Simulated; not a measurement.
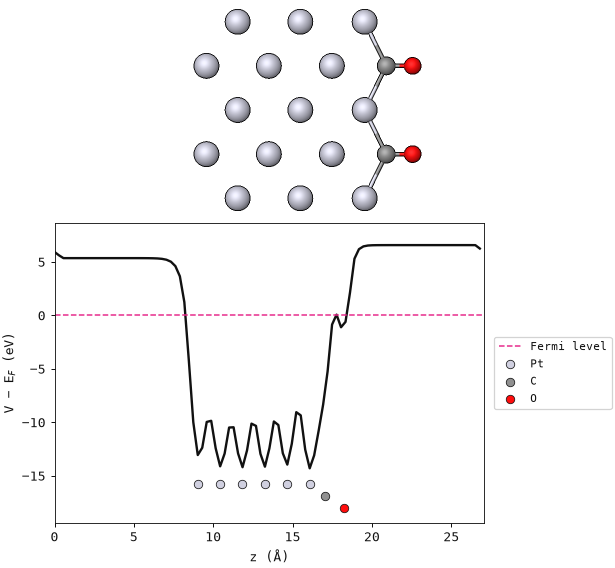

Plane-averaged electrostatic potential energy of an electron across the slab; circles at the bottom mark the heights of the atoms (positions after relaxation). The structure is drawn too.

The input:

```
crystal:
  lattice:
    - [2.7704872837, 0.0, 0.0]
    - [0.0, 3.9180606911, 0.0]
    - [0.0, 0.0, 27.0762182094]
  atoms:
    - { symbol: Pt, position: [0.5, 0.5, 0.3139286268] }
    - { symbol: Pt, position: [0.0, 0.0, 0.3650895249] }
    - { symbol: Pt, position: [0.5, 0.5, 0.416250423] }
    - { symbol: Pt, position: [0.0, 0.0, 0.4663947532] }
    - { symbol: Pt, position: [0.5, 0.5, 0.521429646] }
    - { symbol: Pt, position: [0.0, 0.0, 0.5652420452] }
    - { symbol: C, position: [0.0, 0.5, 0.5999588581] }
    - { symbol: O, position: [0.0, 0.5, 0.6424315546] }
basis:
  ecutwfc: 420
kpoints:
  mp_grid: { grid: [10, 7, 1] }
hamiltonian:
  xc: pbesol
scf:
  occupations: { method: gaussian, width: 0.1 }
output:
  forces: true
  eigenvalues: true
  write_density: true
  write_potential: true
  elf: true
  volumetric_format: npy
relax:
  adjacent_minimum: "off"
  f_tol: 0.03
  max_steps: 70
  constraints: [{ sites: [0, 1, 2] }]
efield:
  axis: 3
  dipole_correction: true
  ramp_width: 0.04
```

Launched with:
```bash
dft run input.yaml --threads 2 --pin off --max-ram 5120MiB --backend cpu --events-out ev --progress --plain --runs-dir out
```

Question: Read off the work function of each face.

Answer: The work function is 6.58 eV at the right face and 5.36 eV at the left.

Question: How thick are slab and vacuum?

Answer: The outermost atoms are 9.2 Å apart, which leaves 17.9 Å of vacuum in a cell 27.1 Å high.

Spin-orbit coupling is left out, which matters for Pt.

The PBEsol relaxation behind this (8 atoms in its input) took 79 s (wall time) on 2 threads of Intel Xeon 6975P-C (Granite Rapids), with a peak memory of 0.86 GiB. The host was shared, so the time is rough. The program was a development build.
